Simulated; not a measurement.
# GaPNH (triplet): wB97M-V, B2PLYP, RPA-PBE over vertical spin and charge gaps and displaced geometries, cc-pVDZ

How well do these functionals follow the top wave-function level for GaPNH (triplet) over vertical spin and charge gaps and displaced geometries?

Program: an electronic-structure code, Gaussian basis. Level of theory: cc-pVDZ, all electrons in the functionals, frozen cores in the correlation of double hybrids and RPA. These are calculated values, not measurements.

Plan: wB97M-V, B2PLYP, RPA-PBE, at charge 0, triplet; charge 0, singlet; charge 0, quintet; charge 1, doublet; charge 1, quartet; displaced geometry v1; displaced geometry v2.

29 further runs of the same task are left out: 7 for a known fault of the program, 10 that didn't finish, 12 set aside as unsound or not needed.

## (1) The geometry

The geometry is a PBE0/def2-TZVP stationary point (not a proven minimum). No spin-orbit coupling is included. The filled d shell of Ga may be among the frozen orbitals whatever the setting's name suggests; the logs give the count.

4 atoms, charge 0, spin multiplicity 3.

Atoms are counted from 1 here; the program's logs count them from 0.

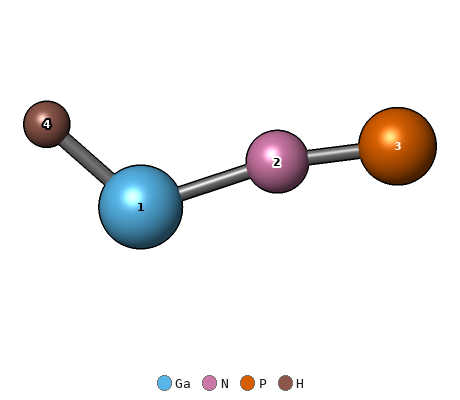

The geometry (gallium blue, nitrogen pink, phosphorus orange, hydrogen brown); atoms are numbered from 1 in the order of the file.

No dispersion term is added; wB97M-V holds VV10 nonlocal correlation.

The geometry shown and the zero of energy belong to the point charge 0, triplet. The yardstick, UCCSDT(Q), and other wave-function levels (R restricted, U unrestricted, valence and pair active spaces) come from earlier runs.

## (2) wB97M-V, charge 0, triplet

Contents of in.yaml:

```yaml
crystal:
  periodic: [false, false, false]
  atoms:
    - {symbol: Ga, position_ang: [0.000001, -0.379916, 1.053510]}
    - {symbol: N, position_ang: [-0.000047, -0.190704, -0.757137]}
    - {symbol: P, position_ang: [0.000010, -0.326191, -2.280879]}
    - {symbol: H, position_ang: [0.000037, 0.896811, 1.984506]}
basis:
  gaussian: {orbitals: cc-pVDZ}
magnetization: {spin_polarized: true, initial_magnetization: 2}
hamiltonian: {xc: {name: wB97M-V}}
output: {orbitals: {seedname: orbitals}}
```

Command:

```
dft run in.yaml --threads 1 --pin off --events-out ev --progress --plain --max-ram 2393MiB
```

The log of the run, shortened:

```text
Functional definition: wB97M-V
  name "wB97M-V"
  cite "Mardirossian & Head-Gordon, J. Chem. Phys. 144, 214110 (2016) doi:10.1063/1.4952647"
  cite "Becke, J. Chem. Phys. 107, 8554 (1997) doi:10.1063/1.475007"
  cite "Vydrov & Van Voorhis, J. Chem. Phys. 133, 244103 (2010) doi:10.1063/1.3521275"
  # Of w^i u^j: cxij and so on, Table III.
[...]
  gx(w, u) = 1 - cx + cx01*u + cx10*w
  gss(w, u) = css00 + css04*u^4 + css10*w + css20*w^2 + css43*w^4*u^3
  gos(w, u) = cos00 + cos10*w + (cos20 + cos21*u)*w^2 + (cos60 + cos61*u)*w^6
[...]
      + integral(e_c_pw_mod_opposite_spin*gos(b97_w_opposite, b97_u_opposite)) + vv10(b, c)
694 factors; integrals over basis functions are off by at most 9.5e-4 eV
181 factors; integrals over basis functions are off by at most 1.1e-5 eV
[...]
mean field -63166.22800161 eV, -2321.3160634521 hartree, gradient 1.7e-5 eV, S^2 2.011521; 2 other end points of the search recorded, 0 dependent functions left out
reference -63166.22804046 eV, -2321.3160648798 hartree; 28, 26 occupied and 36, 38 virtual orbitals, 694 factors
Total energy: -63166.22804046 eV, -2321.3160648798 hartree
```

It took 21 s on 1 thread of Arm Neoverse V2, shared host; peak memory 0.3 GiB.

From the report: ⟨S²⟩ of the determinant 2.012 (pure triplet: 2.00).

## (3) wB97M-V, charge 0, singlet

in.yaml, as its differences from that of step 2:

```diff
@@ -9,3 +9,3 @@
   gaussian: {orbitals: cc-pVDZ}
-magnetization: {spin_polarized: true, initial_magnetization: 2}
+magnetization: {spin_polarized: true, initial_magnetization: 0}
 hamiltonian: {xc: {name: wB97M-V}}
```

Same command.

The log of the run, shortened:

```text
Functional definition: wB97M-V
  name "wB97M-V"
  cite "Mardirossian & Head-Gordon, J. Chem. Phys. 144, 214110 (2016) doi:10.1063/1.4952647"
  cite "Becke, J. Chem. Phys. 107, 8554 (1997) doi:10.1063/1.475007"
  cite "Vydrov & Van Voorhis, J. Chem. Phys. 133, 244103 (2010) doi:10.1063/1.3521275"
  # Of w^i u^j: cxij and so on, Table III.
[...]
  gx(w, u) = 1 - cx + cx01*u + cx10*w
  gss(w, u) = css00 + css04*u^4 + css10*w + css20*w^2 + css43*w^4*u^3
  gos(w, u) = cos00 + cos10*w + (cos20 + cos21*u)*w^2 + (cos60 + cos61*u)*w^6
[...]
      + integral(e_c_pw_mod_opposite_spin*gos(b97_w_opposite, b97_u_opposite)) + vv10(b, c)
694 factors; integrals over basis functions are off by at most 9.5e-4 eV
181 factors; integrals over basis functions are off by at most 1.1e-5 eV
[...]
mean field -63166.19316676 eV, -2321.3147832949 hartree, gradient 3.9e-6 eV, S^2 0.634176; 8 other end points of the search recorded, 0 dependent functions left out
reference -63166.19320674 eV, -2321.3147847642 hartree; 27, 27 occupied and 37, 37 virtual orbitals, 694 factors
Total energy: -63166.19320674 eV, -2321.3147847642 hartree
```

Run time: 80 s. Hardware: 1 thread of Arm Neoverse V2, shared host; peak memory 0.33 GiB.

From the report: ⟨S²⟩ of the determinant 0.634 (pure singlet: 0.00). The determinant is far from a pure spin state, so its energy mixes those of several spin states (harmless only where they are near-degenerate, as at dissociation).

From charge 0, triplet: +0.8 kcal/mol.

## (4) wB97M-V, charge 0, quintet

in.yaml, as its differences from that of step 3:

```diff
@@ -9,3 +9,3 @@
   gaussian: {orbitals: cc-pVDZ}
-magnetization: {spin_polarized: true, initial_magnetization: 0}
+magnetization: {spin_polarized: true, initial_magnetization: 4}
 hamiltonian: {xc: {name: wB97M-V}}
```

Launched as before.

The log of the run, shortened:

```text
Functional definition: wB97M-V
  name "wB97M-V"
  cite "Mardirossian & Head-Gordon, J. Chem. Phys. 144, 214110 (2016) doi:10.1063/1.4952647"
  cite "Becke, J. Chem. Phys. 107, 8554 (1997) doi:10.1063/1.475007"
  cite "Vydrov & Van Voorhis, J. Chem. Phys. 133, 244103 (2010) doi:10.1063/1.3521275"
  # Of w^i u^j: cxij and so on, Table III.
[...]
  gx(w, u) = 1 - cx + cx01*u + cx10*w
  gss(w, u) = css00 + css04*u^4 + css10*w + css20*w^2 + css43*w^4*u^3
  gos(w, u) = cos00 + cos10*w + (cos20 + cos21*u)*w^2 + (cos60 + cos61*u)*w^6
[...]
      + integral(e_c_pw_mod_opposite_spin*gos(b97_w_opposite, b97_u_opposite)) + vv10(b, c)
694 factors; integrals over basis functions are off by at most 9.5e-4 eV
181 factors; integrals over basis functions are off by at most 1.1e-5 eV
[...]
mean field -63162.13184087 eV, -2321.1655323214 hartree, gradient 1.6e-6 eV, S^2 6.007175; 4 other end points of the search recorded, 0 dependent functions left out
reference -63162.13187901 eV, -2321.1655337230 hartree; 29, 25 occupied and 35, 39 virtual orbitals, 694 factors
Total energy: -63162.13187901 eV, -2321.1655337230 hartree
```

Wall time 31 s (1 thread of Arm Neoverse V2, shared host); peak memory 0.3 GiB.

From the report: ⟨S²⟩ of the determinant 6.007 (pure quintet: 6.00).

From charge 0, triplet: +94.5 kcal/mol.

## (5) wB97M-V, charge 1, doublet

in.yaml, as its differences from that of step 4:

```diff
@@ -9,3 +9,4 @@
   gaussian: {orbitals: cc-pVDZ}
-magnetization: {spin_polarized: true, initial_magnetization: 4}
+total_charge: 1
+magnetization: {spin_polarized: true, initial_magnetization: 1}
 hamiltonian: {xc: {name: wB97M-V}}
```

Same command.

The log of the run, shortened:

```text
Functional definition: wB97M-V
  name "wB97M-V"
  cite "Mardirossian & Head-Gordon, J. Chem. Phys. 144, 214110 (2016) doi:10.1063/1.4952647"
  cite "Becke, J. Chem. Phys. 107, 8554 (1997) doi:10.1063/1.475007"
  cite "Vydrov & Van Voorhis, J. Chem. Phys. 133, 244103 (2010) doi:10.1063/1.3521275"
  # Of w^i u^j: cxij and so on, Table III.
[...]
  gx(w, u) = 1 - cx + cx01*u + cx10*w
  gss(w, u) = css00 + css04*u^4 + css10*w + css20*w^2 + css43*w^4*u^3
  gos(w, u) = cos00 + cos10*w + (cos20 + cos21*u)*w^2 + (cos60 + cos61*u)*w^6
[...]
      + integral(e_c_pw_mod_opposite_spin*gos(b97_w_opposite, b97_u_opposite)) + vv10(b, c)
694 factors; integrals over basis functions are off by at most 9.5e-4 eV
181 factors; integrals over basis functions are off by at most 1.1e-5 eV
[...]
mean field -63159.54488233 eV, -2321.0704633487 hartree, gradient 5.9e-5 eV, S^2 0.765745; 2 other end points of the search recorded, 0 dependent functions left out
reference -63159.54492375 eV, -2321.0704648705 hartree; 27, 26 occupied and 37, 38 virtual orbitals, 694 factors
Total energy: -63159.54492375 eV, -2321.0704648705 hartree
```

Wall time 18 s (1 thread of Arm Neoverse V2, shared host).

From the report: ⟨S²⟩ of the determinant 0.766 (pure doublet: 0.75).

From charge 0, triplet: +154.1 kcal/mol.

## (6) wB97M-V, charge 1, quartet

in.yaml, as its differences from that of step 5:

```diff
@@ -10,4 +10,4 @@
 total_charge: 1
-magnetization: {spin_polarized: true, initial_magnetization: 1}
+magnetization: {spin_polarized: true, initial_magnetization: 3}
 hamiltonian: {xc: {name: wB97M-V}}
-output: {orbitals: {seedname: orbitals}}
+output: {forces: true, orbitals: {seedname: orbitals}}
```

Same command.

The log of the run, shortened:

```text
Functional definition: wB97M-V
  name "wB97M-V"
  cite "Mardirossian & Head-Gordon, J. Chem. Phys. 144, 214110 (2016) doi:10.1063/1.4952647"
  cite "Becke, J. Chem. Phys. 107, 8554 (1997) doi:10.1063/1.475007"
  cite "Vydrov & Van Voorhis, J. Chem. Phys. 133, 244103 (2010) doi:10.1063/1.3521275"
  # Of w^i u^j: cxij and so on, Table III.
[...]
  gx(w, u) = 1 - cx + cx01*u + cx10*w
  gss(w, u) = css00 + css04*u^4 + css10*w + css20*w^2 + css43*w^4*u^3
  gos(w, u) = cos00 + cos10*w + (cos20 + cos21*u)*w^2 + (cos60 + cos61*u)*w^6
[...]
      + integral(e_c_pw_mod_opposite_spin*gos(b97_w_opposite, b97_u_opposite)) + vv10(b, c)
694 factors; integrals over basis functions are off by at most 9.5e-4 eV
181 factors; integrals over basis functions are off by at most 1.1e-5 eV
[...]
mean field -63155.39034881 eV, -2320.9177870578 hartree, gradient 3.6e-6 eV, S^2 3.757255; 6 other end points of the search recorded, 0 dependent functions left out
[...]
reference -63155.39038937 eV, -2320.9177885484 hartree; 28, 25 occupied and 36, 39 virtual orbitals, 694 factors
Total energy: -63155.39038937 eV, -2320.9177885484 hartree
Atom 0 at     0.000001    -0.379916     1.053510 Å, force     0.000078    -0.289786     3.282190 eV/Å
Atom 1 at    -0.000047    -0.190704    -0.757137 Å, force    -0.000310     1.054481     3.936497 eV/Å
Atom 2 at     0.000010    -0.326191    -2.280879 Å, force     0.000243    -0.635592    -7.000221 eV/Å
Atom 3 at     0.000037     0.896811     1.984506 Å, force    -0.000011    -0.129103    -0.218466 eV/Å
Dipole moment:     0.000001    -0.005556    -0.518897 e Å
```

It took 47 s on 1 thread of Arm Neoverse V2, shared host; peak memory 0.31 GiB.

From the report: ⟨S²⟩ of the determinant 3.757 (pure quartet: 3.75).

From charge 0, triplet: +249.9 kcal/mol.

## (7) wB97M-V, displaced geometry v1

Contents of in.yaml:

```yaml
crystal:
  periodic: [false, false, false]
  atoms:
    - {symbol: Ga, position_ang: [0.002338, -0.381761, 1.075731]}
    - {symbol: N, position_ang: [0.001457, -0.208691, -0.746069]}
    - {symbol: P, position_ang: [0.049478, -0.284868, -2.312424]}
    - {symbol: H, position_ang: [-0.053272, 0.875320, 1.982763]}
basis:
  gaussian: {orbitals: cc-pVDZ}
magnetization: {spin_polarized: true, initial_magnetization: 2}
hamiltonian: {xc: {name: wB97M-V}}
output: {orbitals: {seedname: orbitals}}
```

Same command.

The log of the run, shortened:

```text
Functional definition: wB97M-V
  name "wB97M-V"
  cite "Mardirossian & Head-Gordon, J. Chem. Phys. 144, 214110 (2016) doi:10.1063/1.4952647"
  cite "Becke, J. Chem. Phys. 107, 8554 (1997) doi:10.1063/1.475007"
  cite "Vydrov & Van Voorhis, J. Chem. Phys. 133, 244103 (2010) doi:10.1063/1.3521275"
  # Of w^i u^j: cxij and so on, Table III.
[...]
  gx(w, u) = 1 - cx + cx01*u + cx10*w
  gss(w, u) = css00 + css04*u^4 + css10*w + css20*w^2 + css43*w^4*u^3
  gos(w, u) = cos00 + cos10*w + (cos20 + cos21*u)*w^2 + (cos60 + cos61*u)*w^6
[...]
      + integral(e_c_pw_mod_opposite_spin*gos(b97_w_opposite, b97_u_opposite)) + vv10(b, c)
694 factors; integrals over basis functions are off by at most 9.1e-4 eV
182 factors; integrals over basis functions are off by at most 9.9e-6 eV
[...]
mean field -63166.22025405 eV, -2321.3157787344 hartree, gradient 1.6e-5 eV, S^2 2.014113; 2 other end points of the search recorded, 0 dependent functions left out
reference -63166.22029300 eV, -2321.3157801658 hartree; 28, 26 occupied and 36, 38 virtual orbitals, 694 factors
Total energy: -63166.22029300 eV, -2321.3157801658 hartree
```

It took 23 s on 1 thread of Arm Neoverse V2, shared host.

From the report: ⟨S²⟩ of the determinant 2.014 (pure triplet: 2.00).

From charge 0, triplet: +0.2 kcal/mol.

## (8) wB97M-V, displaced geometry v2

Contents of in.yaml:

```yaml
crystal:
  periodic: [false, false, false]
  atoms:
    - {symbol: Ga, position_ang: [0.064569, -0.356167, 1.044351]}
    - {symbol: N, position_ang: [-0.100353, -0.158581, -0.754702]}
    - {symbol: P, position_ang: [-0.023676, -0.326492, -2.286624]}
    - {symbol: H, position_ang: [0.059460, 0.841240, 1.996975]}
basis:
  gaussian: {orbitals: cc-pVDZ}
magnetization: {spin_polarized: true, initial_magnetization: 2}
hamiltonian: {xc: {name: wB97M-V}}
output: {forces: true, orbitals: {seedname: orbitals}}
```

Launched as before.

The log of the run, shortened:

```text
Functional definition: wB97M-V
  name "wB97M-V"
  cite "Mardirossian & Head-Gordon, J. Chem. Phys. 144, 214110 (2016) doi:10.1063/1.4952647"
  cite "Becke, J. Chem. Phys. 107, 8554 (1997) doi:10.1063/1.475007"
  cite "Vydrov & Van Voorhis, J. Chem. Phys. 133, 244103 (2010) doi:10.1063/1.3521275"
  # Of w^i u^j: cxij and so on, Table III.
[...]
  gx(w, u) = 1 - cx + cx01*u + cx10*w
  gss(w, u) = css00 + css04*u^4 + css10*w + css20*w^2 + css43*w^4*u^3
  gos(w, u) = cos00 + cos10*w + (cos20 + cos21*u)*w^2 + (cos60 + cos61*u)*w^6
[...]
      + integral(e_c_pw_mod_opposite_spin*gos(b97_w_opposite, b97_u_opposite)) + vv10(b, c)
694 factors; integrals over basis functions are off by at most 9.3e-4 eV
182 factors; integrals over basis functions are off by at most 1.2e-5 eV
[...]
mean field -63166.20550070 eV, -2321.3152365587 hartree, gradient 1.4e-5 eV, S^2 2.013324; 2 other end points of the search recorded, 0 dependent functions left out
[...]
reference -63166.20553971 eV, -2321.3152379925 hartree; 28, 26 occupied and 36, 38 virtual orbitals, 694 factors
Total energy: -63166.20553971 eV, -2321.3152379925 hartree
Atom 0 at     0.064569    -0.356167     1.044351 Å, force     0.015752    -0.701054     0.042888 eV/Å
Atom 1 at    -0.100353    -0.158581    -0.754702 Å, force     0.053554     0.084167    -0.065782 eV/Å
Atom 2 at    -0.023676    -0.326492    -2.286624 Å, force    -0.047009     0.005795    -0.339979 eV/Å
Atom 3 at     0.059460     0.841240     1.996975 Å, force    -0.022298     0.611093     0.362873 eV/Å
Dipole moment:     0.041543    -0.038245    -0.002970 e Å
```

It took 24 s on 1 thread of Arm Neoverse V2, shared host.

From the report: ⟨S²⟩ of the determinant 2.013 (pure triplet: 2.00).

From charge 0, triplet: +0.5 kcal/mol.

## (9) B2PLYP, charge 0, triplet

Contents of in.yaml:

```yaml
crystal:
  periodic: [false, false, false]
  atoms:
    - {symbol: Ga, position_ang: [0.000001, -0.379916, 1.053510]}
    - {symbol: N, position_ang: [-0.000047, -0.190704, -0.757137]}
    - {symbol: P, position_ang: [0.000010, -0.326191, -2.280879]}
    - {symbol: H, position_ang: [0.000037, 0.896811, 1.984506]}
basis:
  gaussian: {orbitals: cc-pVDZ}
magnetization: {spin_polarized: true, initial_magnetization: 2}
hamiltonian: {xc: {name: B2PLYP}}
correlation: {electrons: outside_noble_gas}
```

Launched as before.

The log of the run, shortened:

```text
Functional definition: B2PLYP
  name "B2PLYP"
  cite "Grimme, J. Chem. Phys. 124, 034108 (2006) doi:10.1063/1.2148954"
  cite "Becke, Phys. Rev. A 38, 3098 (1988) doi:10.1103/PhysRevA.38.3098"
  cite "Lee, Yang & Parr, Phys. Rev. B 37, 785 (1988) doi:10.1103/PhysRevB.37.785"
[...]
694 factors; integrals over basis functions are off by at most 9.5e-4 eV
[...]
mean field -63150.87210362 eV, -2320.7517446097 hartree, gradient 9.8e-6 eV, S^2 2.036914; 5 other end points of the search recorded, 0 dependent functions left out
20 core orbitals not correlated: weight in the atoms' cores, before any rotation towards them, 0.833 or more for the frozen orbitals, at most 0.164 for the correlated occupied ones
reference -63150.87224653 eV, -2320.7517498614 hartree; 8, 6 occupied and 36, 38 virtual orbitals, 694 factors
second order -10.96142849 eV of doubles, -0.00000000 eV of singles
Total energy: -63153.83183222 eV, -2320.8605126294 hartree
```

It took 7.5 s on 1 thread of Arm Neoverse V2, shared host.

From the report: ⟨S²⟩ of the determinant 2.037 (pure triplet: 2.00).

## (10) B2PLYP, charge 0, singlet

in.yaml, as its differences from that of step 9:

```diff
@@ -9,3 +9,3 @@
   gaussian: {orbitals: cc-pVDZ}
-magnetization: {spin_polarized: true, initial_magnetization: 2}
+magnetization: {spin_polarized: true, initial_magnetization: 0}
 hamiltonian: {xc: {name: B2PLYP}}
```

Launched as before.

The log of the run, shortened:

```text
Functional definition: B2PLYP
  name "B2PLYP"
  cite "Grimme, J. Chem. Phys. 124, 034108 (2006) doi:10.1063/1.2148954"
  cite "Becke, Phys. Rev. A 38, 3098 (1988) doi:10.1103/PhysRevA.38.3098"
  cite "Lee, Yang & Parr, Phys. Rev. B 37, 785 (1988) doi:10.1103/PhysRevB.37.785"
[...]
694 factors; integrals over basis functions are off by at most 9.5e-4 eV
[...]
mean field -63150.78305375 eV, -2320.7484720870 hartree, gradient 7.6e-9 eV, S^2 1.000431; 9 other end points of the search recorded, 0 dependent functions left out
20 core orbitals not correlated: weight in the atoms' cores, before any rotation towards them, 0.813 or more for the frozen orbitals, at most 0.186 for the correlated occupied ones
reference -63150.78319666 eV, -2320.7484773388 hartree; 7, 7 occupied and 37, 37 virtual orbitals, 694 factors
second order -10.95236015 eV of doubles, -0.00000000 eV of singles
Total energy: -63153.74033390 eV, -2320.8571501280 hartree
```

Run time: 37 s. Hardware: 1 thread of Arm Neoverse V2, shared host.

From the report: ⟨S²⟩ of the determinant 1.000 (pure singlet: 0.00). The determinant is far from a pure spin state, so its energy mixes those of several spin states (harmless only where they are near-degenerate, as at dissociation).

From charge 0, triplet: +2.1 kcal/mol.

## (11) B2PLYP, charge 0, quintet

in.yaml, as its differences from that of step 10:

```diff
@@ -9,3 +9,3 @@
   gaussian: {orbitals: cc-pVDZ}
-magnetization: {spin_polarized: true, initial_magnetization: 0}
+magnetization: {spin_polarized: true, initial_magnetization: 4}
 hamiltonian: {xc: {name: B2PLYP}}
```

The command is unchanged.

The log of the run, shortened:

```text
Functional definition: B2PLYP
  name "B2PLYP"
  cite "Grimme, J. Chem. Phys. 124, 034108 (2006) doi:10.1063/1.2148954"
  cite "Becke, Phys. Rev. A 38, 3098 (1988) doi:10.1103/PhysRevA.38.3098"
  cite "Lee, Yang & Parr, Phys. Rev. B 37, 785 (1988) doi:10.1103/PhysRevB.37.785"
[...]
694 factors; integrals over basis functions are off by at most 9.5e-4 eV
[...]
mean field -63147.47268706 eV, -2320.6268183552 hartree, gradient 2.2e-7 eV, S^2 6.019127; 6 other end points of the search recorded, 0 dependent functions left out
20 core orbitals not correlated, not the lowest: weight in the atoms' cores, before any rotation towards them, 0.609 or more for the frozen orbitals, at most 0.389 for the correlated occupied ones
reference -63147.47283184 eV, -2320.6268236756 hartree; 9, 5 occupied and 35, 39 virtual orbitals, 694 factors
second order -8.37721585 eV of doubles, -0.00000000 eV of singles
Total energy: -63149.73468011 eV, -2320.7099450667 hartree
```

Wall time 11 s (1 thread of Arm Neoverse V2, shared host).

From the report: ⟨S²⟩ of the determinant 6.019 (pure quintet: 6.00).

From charge 0, triplet: +94.5 kcal/mol.

## (12) B2PLYP, charge 1, doublet

in.yaml, as its differences from that of step 11:

```diff
@@ -9,3 +9,4 @@
   gaussian: {orbitals: cc-pVDZ}
-magnetization: {spin_polarized: true, initial_magnetization: 4}
+total_charge: 1
+magnetization: {spin_polarized: true, initial_magnetization: 1}
 hamiltonian: {xc: {name: B2PLYP}}
```

The command is unchanged.

The log of the run, shortened:

```text
Functional definition: B2PLYP
  name "B2PLYP"
  cite "Grimme, J. Chem. Phys. 124, 034108 (2006) doi:10.1063/1.2148954"
  cite "Becke, Phys. Rev. A 38, 3098 (1988) doi:10.1103/PhysRevA.38.3098"
  cite "Lee, Yang & Parr, Phys. Rev. B 37, 785 (1988) doi:10.1103/PhysRevB.37.785"
[...]
694 factors; integrals over basis functions are off by at most 9.5e-4 eV
[...]
mean field -63144.20772348 eV, -2320.5068331565 hartree, gradient 2.0e-6 eV, S^2 0.809335; 5 other end points of the search recorded, 0 dependent functions left out
20 core orbitals not correlated: weight in the atoms' cores, before any rotation towards them, 0.590 or more for the frozen orbitals, at most 0.417 for the correlated occupied ones
reference -63144.20786121 eV, -2320.5068382180 hartree; 7, 6 occupied and 37, 38 virtual orbitals, 694 factors
second order -11.17246844 eV of doubles, -0.00000000 eV of singles
Total energy: -63147.22442768 eV, -2320.6176949913 hartree
```

It took 7.5 s on 1 thread of Arm Neoverse V2, shared host.

From the report: ⟨S²⟩ of the determinant 0.809 (pure doublet: 0.75).

From charge 0, triplet: +152.4 kcal/mol.

## (13) B2PLYP, charge 1, quartet

in.yaml, as its differences from that of step 12:

```diff
@@ -10,3 +10,3 @@
 total_charge: 1
-magnetization: {spin_polarized: true, initial_magnetization: 1}
+magnetization: {spin_polarized: true, initial_magnetization: 3}
 hamiltonian: {xc: {name: B2PLYP}}
```

Launched as before.

The log of the run, shortened:

```text
Functional definition: B2PLYP
  name "B2PLYP"
  cite "Grimme, J. Chem. Phys. 124, 034108 (2006) doi:10.1063/1.2148954"
  cite "Becke, Phys. Rev. A 38, 3098 (1988) doi:10.1103/PhysRevA.38.3098"
  cite "Lee, Yang & Parr, Phys. Rev. B 37, 785 (1988) doi:10.1103/PhysRevB.37.785"
[...]
694 factors; integrals over basis functions are off by at most 9.5e-4 eV
[...]
mean field -63140.75641639 eV, -2320.3799999604 hartree, gradient 4.5e-6 eV, S^2 3.770544; 7 other end points of the search recorded, 0 dependent functions left out
20 core orbitals not correlated, not the lowest: weight in the atoms' cores, before any rotation towards them, 0.731 or more for the frozen orbitals, at most 0.271 for the correlated occupied ones
reference -63140.75655841 eV, -2320.3800051795 hartree; 8, 5 occupied and 36, 39 virtual orbitals, 694 factors
second order -8.41434792 eV of doubles, -0.00000000 eV of singles
Total energy: -63143.02843235 eV, -2320.4634950068 hartree
```

It took 15 s on 1 thread of Arm Neoverse V2, shared host.

From the report: ⟨S²⟩ of the determinant 3.771 (pure quartet: 3.75).

From charge 0, triplet: +249.1 kcal/mol.

(Part 1 of 2 ends here.)
